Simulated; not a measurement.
# Where the states of a MgRh(111) film live

A slab of MgRh (space group Pm3̄m) with (111) faces that both end in Mg, which leaves the slab with another make-up than the crystal, 11 atomic planes thick (a = 4.383 Å in the plane). Dots are coloured by the share of each state in the outer layers of the two faces and the vacuum beyond; lines join the levels by number. Calculated with the PBEsol functional (a plane-wave cutoff of 420 eV and 12 × 12 × 1 k-points). Zero is the Fermi level.

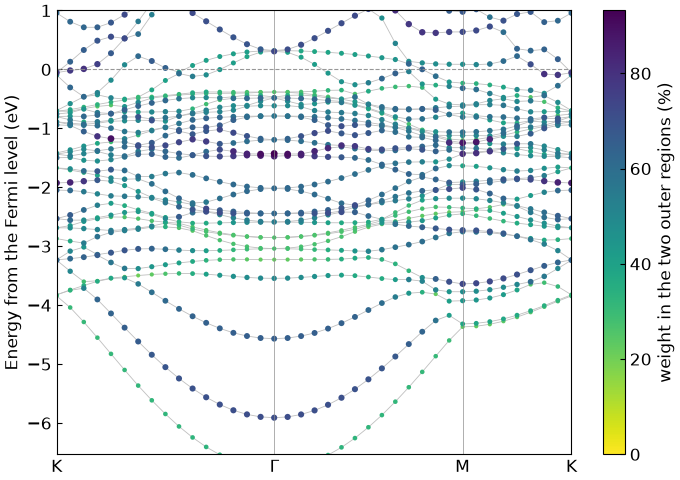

Of the levels at the labelled points, these lie mostly in the outer regions and hardly in the middle one:

| point | energy (eV) | weight in the two outer regions (%) | weight in the middle region (%) |
| --- | --- | --- | --- |
| Γ | −1.43 | 93 | 6 |

A surface state looks like this in a slab calculation. With only 11 planes, though, a film level with a node in the middle can look much the same. For comparison, half of all levels shown have more than 52 % of their weight in the outer regions and more than 47 % in the middle one. In a film of 11 planes other surface states can reach the middle too and so miss this list.

Whether MgRh takes this crystal structure at room conditions isn't tested here. Spin–orbit coupling is left out.

The run (SCF, states at listed k-points and DOS, PBEsol, Mg6Rh5, 11 atoms, k-mesh 12×12×1, cutoff 420 eV) took 31 s on 4 threads of Arm Neoverse V1, shared host.
